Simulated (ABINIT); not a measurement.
# Neighbours in YB₂, shell by shell

YB₂, hexagonal, space group P6/mmm (No. 191), a = 3.247 Å and c = 3.800 Å. Cell and atoms were relaxed with LDA in ABINIT.

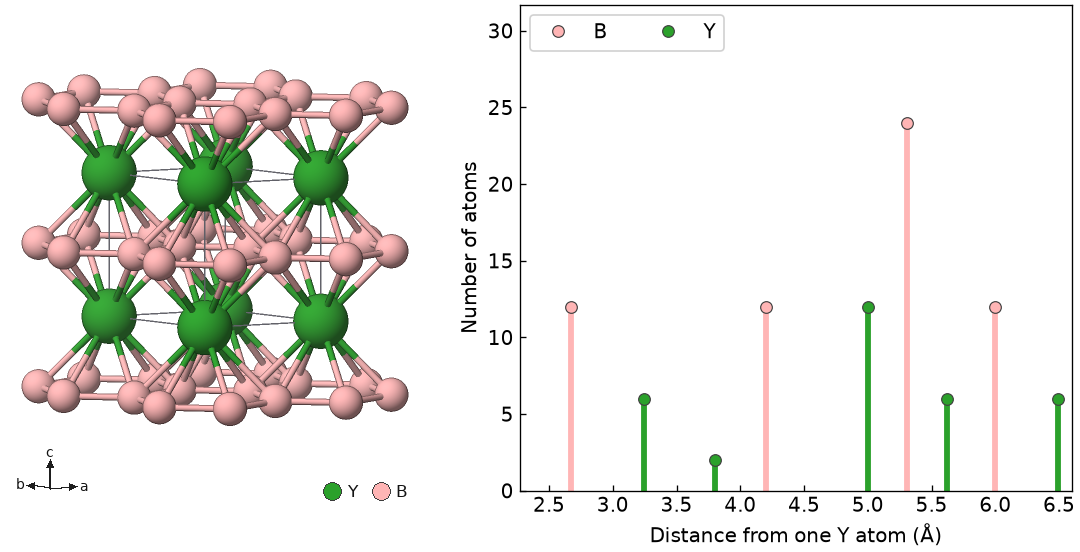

Counting outward from one Y, the atoms come in shells: 12 B at 2.67 Å, 6 Y at 3.25 Å, 2 Y at 3.80 Å and 12 B at 4.20 Å. A pair distribution function has its peaks at these distances, each broadened by the atoms' motion. The nearest other Y atoms lie 3.25 Å away, 1.22 times as far as the first shell.

| distance (Å) | element | atoms |
| --- | --- | --- |
| 2.669 | B | 12 |
| 3.247 | Y | 6 |
| 3.800 | Y | 2 |
| 4.203 | B | 12 |
| 4.998 | Y | 12 |
| 5.311 | B | 24 |
| 5.624 | Y | 6 |
| 6.000 | B | 12 |
| 6.494 | Y | 6 |

Cost of the run (ABINIT, relax cell and atoms, LDA, YB2, 3 atoms, k-mesh 12×12×10, cutoff 544.2 eV): 69 s of wall time on 4 MPI ranks of Intel Xeon Platinum 8488C (Sapphire Rapids), shared host.
